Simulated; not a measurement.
# Geometry relaxation, with input and output: Al₄N₄F (part 1 of 4)

- system: Al₄N₄F (slab, 9 atoms in the cell)
- method: DFT r2SCAN, scalar-relativistic, plane waves, PAW, spin-polarised

The structure derives from an entry of the Crystallography Open Database. The input holds or restrains some coordinates. Forces given for the steps count only the free coordinates. It belongs to a series of runs on one base structure; here: F put at a top Al site. Figures and captions count atoms from 1; the log counts them from 0 in places.

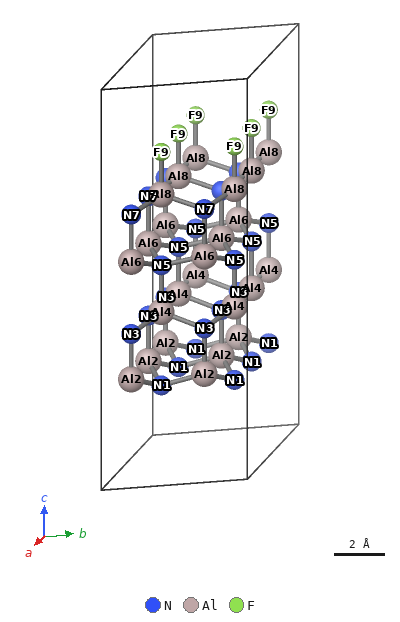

*The structure as given in the input (ball-and-stick view of the 3 × 2 repeat of the cell, with the vacuum cut short, seen slightly off an axis; atoms are numbered from 1 in the order of the input). An atom can appear more than once, as a periodic image.*

Near neighbours in the periodic cell (some may lie outside the picture): N has 3 Al at 1.89 Å; Al has 4 N at 1.86 to 1.98 Å; N has 4 Al at 1.86 to 1.98 Å; Al has 1 F at 1.78 Å and 3 N at 1.87 Å; F has 1 Al at 1.78 Å.

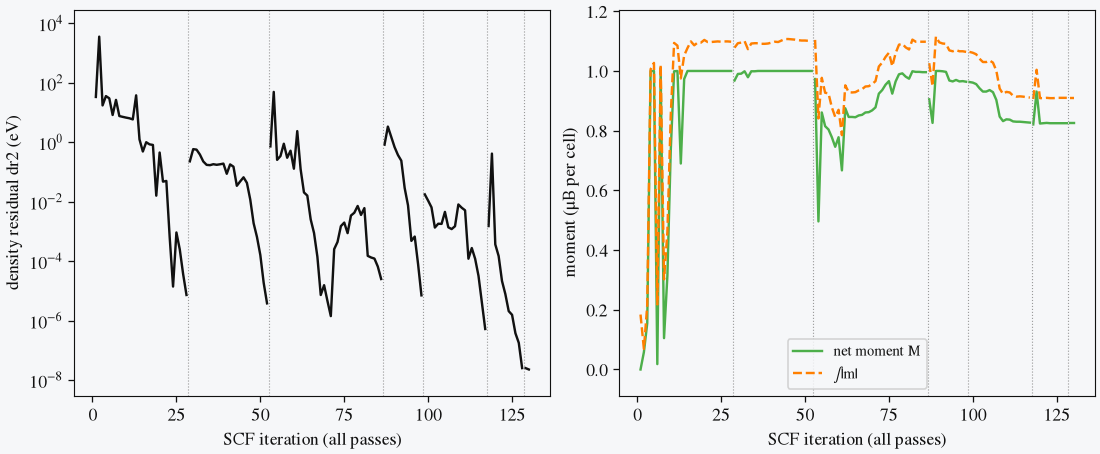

*Convergence of the self-consistent field: density residual dr2 and magnetic moment against the SCF iteration. Dotted lines part the SCF passes that the log prints in full.*

The net moment goes from 0.0 to 0.8 μB per cell.

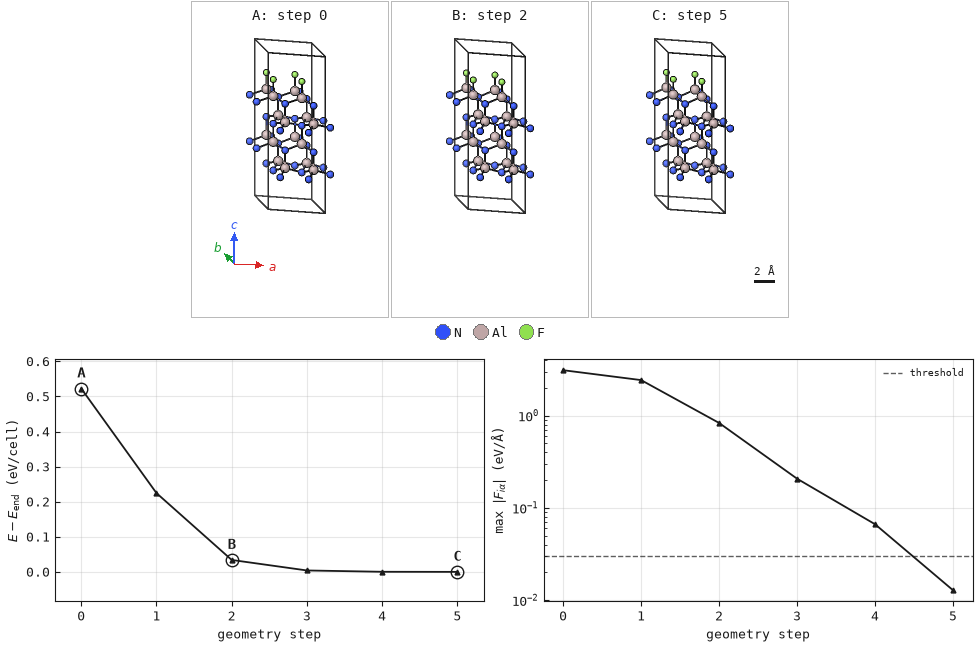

*Frames of the restrained relaxation (ball-and-stick view of the 2 × 2 repeat of the cell, with the vacuum cut short, with bonded neighbours outside it, seen slightly off an axis) above the curves, on which the letters mark them (the first geometry is step 0 here and step 1 in the log).*

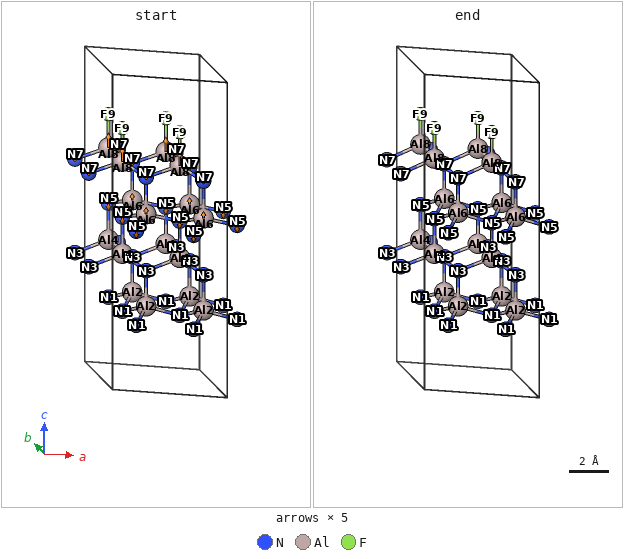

*Before (left) and after (right) the restrained relaxation, at one scale (ball-and-stick view of the 2 × 2 repeat of the cell, with the vacuum cut short, with bonded neighbours outside it, seen slightly off an axis). The orange arrows give the displacements, magnified 5 times.*

Over 5 geometry steps the energy falls by 0.523 eV per cell of the calculation. Largest force component: 3.1 eV/Å at the start, 0.013 eV/Å at the end. The largest move is that of Al8, 0.16 Å. By element the largest moves are Al 0.16 Å, N 0.09 Å, F 0.01 Å. The cell doesn't change. Among the contacts that change: Al8–F9 1.780 → 1.629 Å, Al6–N7 1.976 → 1.863 Å, Al4–N5 1.955 → 1.867 Å, N7–Al8 1.865 → 1.929 Å. Among the angles that change: Al6–N7–Al8 105.9° → 111.6°, N7–Al8–F9 105.9° → 111.6°, N7–Al8–N7 112.8° → 107.3°. (Atoms are counted from 1 in the order of the input.)

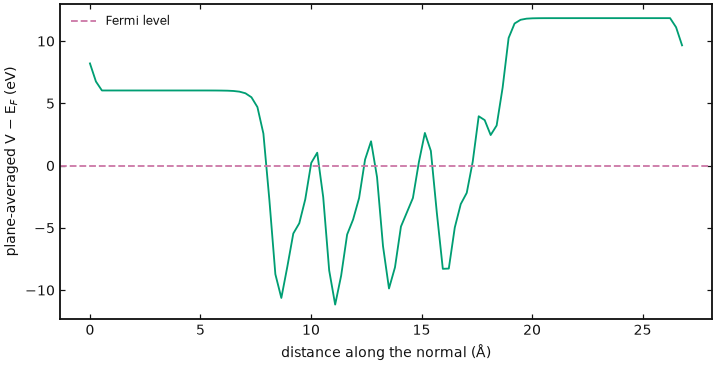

*Plane average of the electrostatic potential energy of an electron across the cell, from the Fermi level.*

The vacuum level lies 11.85 eV above the Fermi level on the upper side and 6.04 eV on the lower.

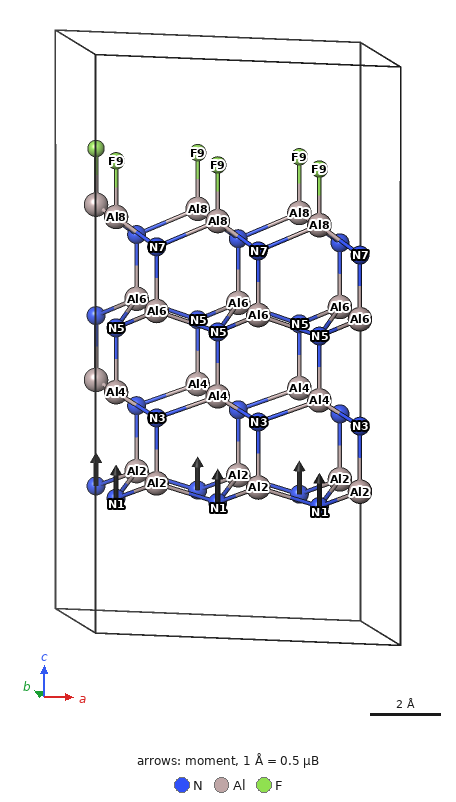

*Magnetic moments of the sites as black arrows (ball-and-stick view of the 3 × 2 repeat of the cell, with the vacuum cut short, seen slightly off an axis; atoms are numbered from 1 in the order of the input); small moments hardly show. The run is collinear, so the axis drawn is arbitrary.*

Site moments: N1 (0.49 μB); N3 (0.08 μB). They are counted near the atoms and needn't add up to the moment of the cell.

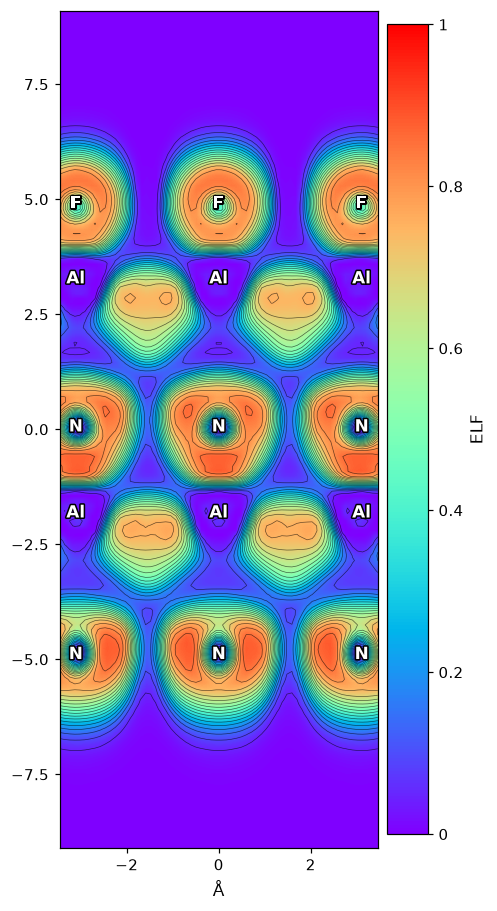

*ELF on the (100) plane of the calculation cell, a cut from vacuum to vacuum.*

Al–F (1.63 Å): the ELF is about 0.75 at the midpoint. In a PAW calculation such maps are meaningful between the atoms, not at the nuclei.

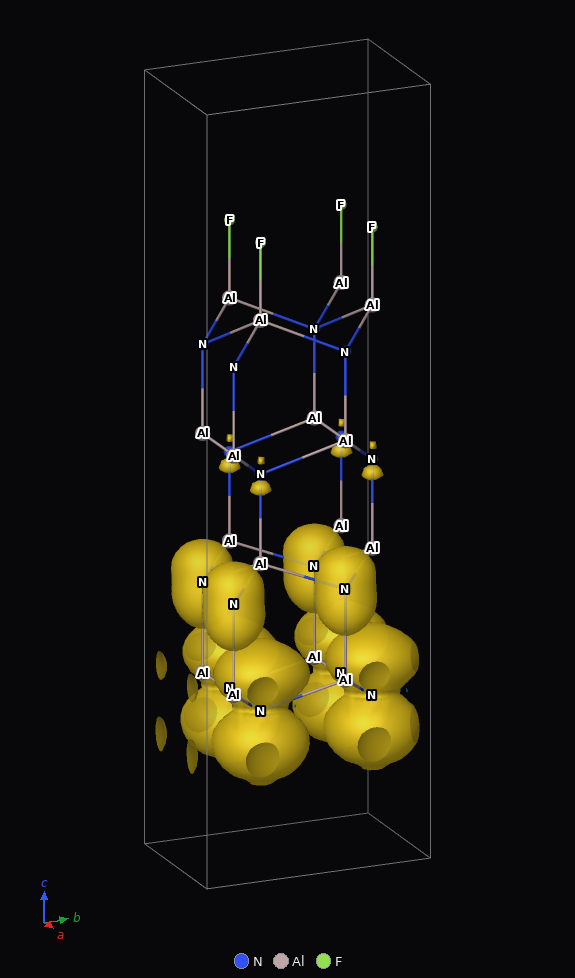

*Isosurfaces of the spin density at +0.015 (yellow) and −0.015 e/Å³ (cyan), seen slightly off an axis. Sticks mark near contacts.*

The spin density sits on N: +0.5 μB in one cell of 9 atoms. The cell of the calculation (9 atoms) carries 0.8 μB net.

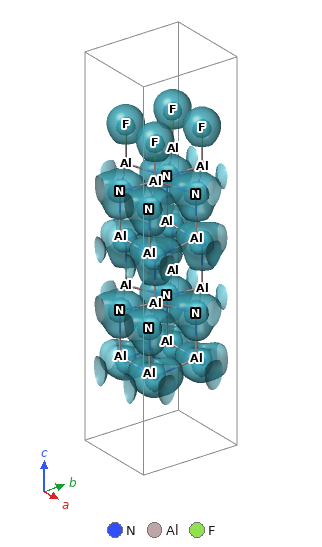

*Isosurface of the electron localisation function at 0.75 (cyan), seen slightly off an axis. Core shells and regions of very low density are left out. Sticks mark near contacts.*

Profiles from the grid: Al–F (1.63 Å): the ELF is about 0.75 at the midpoint.

The input and output of the run follow.

## The input
```yaml
crystal:
  lattice:
    - [3.1066653462, 0.0, 0.0]
    - [-1.5533326731, 2.6904511108, 0.0]
    - [0.0, 0.0, 27.0569797214]
  atoms:
    - { symbol: "N", position: [0.3333333333, 0.6666666667, 0.3141518413] }
    - { symbol: Al, position: [0.6666666667, 0.3333333333, 0.3359344817] }
    - { symbol: "N", position: [0.6666666667, 0.3333333333, 0.4061503735] }
    - { symbol: Al, position: [0.3333333333, 0.6666666667, 0.427933014] }
    - { symbol: "N", position: [0.3333333333, 0.6666666667, 0.5001772613] }
    - { symbol: Al, position: [0.6666666667, 0.3333333333, 0.5180280865] }
    - { symbol: "N", position: [0.6666666667, 0.3333333333, 0.5910671853] }
    - { symbol: Al, position: [0.3333333333, 0.6666666667, 0.6099750667] }
    - { symbol: F, position: [0.3333333333, 0.6666666667, 0.6757621582], spin: 1.0 }
basis:
  ecutwfc: 500
kpoints:
  mp_grid: { grid: [9, 9, 1] }
hamiltonian:
  xc: r2scan
scf:
  occupations: { method: gaussian, width: 0.05 }
output:
  forces: true
  eigenvalues: true
  populations: true
  write_density: true
  write_potential: true
  elf: true
  volumetric_format: npy
magnetization:
  spin_polarized: true
relax:
  adjacent_minimum: "off"
  f_tol: 0.03
  max_steps: 70
  constraints: [{ sites: [0, 1, 2, 3] }]
efield:
  axis: 3
  dipole_correction: true
  ramp_width: 0.04
```

Run as:
```bash
dft run input.yaml --threads 2 --pin off --max-ram 5120MiB --backend cpu --events-out ev --progress --plain --runs-dir out
```

## Log
```
Engine: dft, x86_64-unknown-linux-gnu
Pseudopotentials: kind: paw
Pseudopotential: N, paw, valence charge 5, recommended cutoff 500 eV (meta_gga), N.paw
Pseudopotential: Al, paw, valence charge 3, recommended cutoff 500 eV (meta_gga), Al.paw
Pseudopotential: F, paw, valence charge 7, recommended cutoff 500 eV (meta_gga), F.paw
Functional definition: r2SCAN
  parameter k0 = 0.174
  parameter k1 = 0.065
  parameter a1 = 4.9479
  exchange = r2scan_x(k0 = k0, k1 = k1, a1 = a1)
  correlation = r2scan_c
Crystal: 9 atoms, lattice volume = 226.151 Å³
Basis set: ecut = 500 eV, 5775 PW (Γ), exchange–correlation on 96×96×800 points (64 copies of the dense FFT grid, shifted against one another)
Bands: 29, of which v1, the nominal top of the filled ones, is band 20 counted from 1 (19 counted from 0)
Symmetry: 6 space group operations
k-points: 12 of 81 (time reversal used)
Non-local potential: N, projectors of the file, l = 0: 2, l = 1: 2, l = 2: 1
Non-local potential: Al, projectors of the file, l = 0: 2, l = 1: 2, l = 2: 1
Non-local potential: F, projectors of the file, l = 0: 2, l = 1: 2, l = 2: 1
PAW form: soft (Blöchl's): semilocal exchange-correlation on the pseudo side does not see the compensation charge
PAW frozen core: N, regenerated for the run's functional (the file was generated under x = pbe(κ = 0.804, μ = 0.2195149727645171), c = pbe(β = 0.06672455060314922))
PAW frozen core: Al, regenerated for the run's functional (the file was generated under x = pbe(κ = 0.804, μ = 0.2195149727645171), c = pbe(β = 0.06672455060314922))
PAW frozen core: F, regenerated for the run's functional (the file was generated under x = pbe(κ = 0.804, μ = 0.2195149727645171), c = pbe(β = 0.06672455060314922))
PAW one-centre angular grid: N, 302 points (default); XC on 160 Gauss nodes
PAW one-centre angular grid: Al, 302 points (default); XC on 160 Gauss nodes
PAW one-centre angular grid: F, 302 points (default); XC on 160 Gauss nodes
Initial density: superposition of atomic densities (neutral atoms: chi_scale 0, normalization atom)
Starting moments: Σ|m| = 1 μB on 1 of 9 sites
Initial wavefunctions: pseudopotential atomic-orbital guess
Functional: x = r2scan, c = r2scan; τ floored in thin density (d = 2e-4 eV/Å³)
```

Cost: the r2SCAN relaxation behind this (9 atoms in its input) took 2 min on 2 threads of Intel Xeon 6975P-C (Granite Rapids), with a peak memory of 1 GiB. The host was shared with other jobs. The program was a development build.
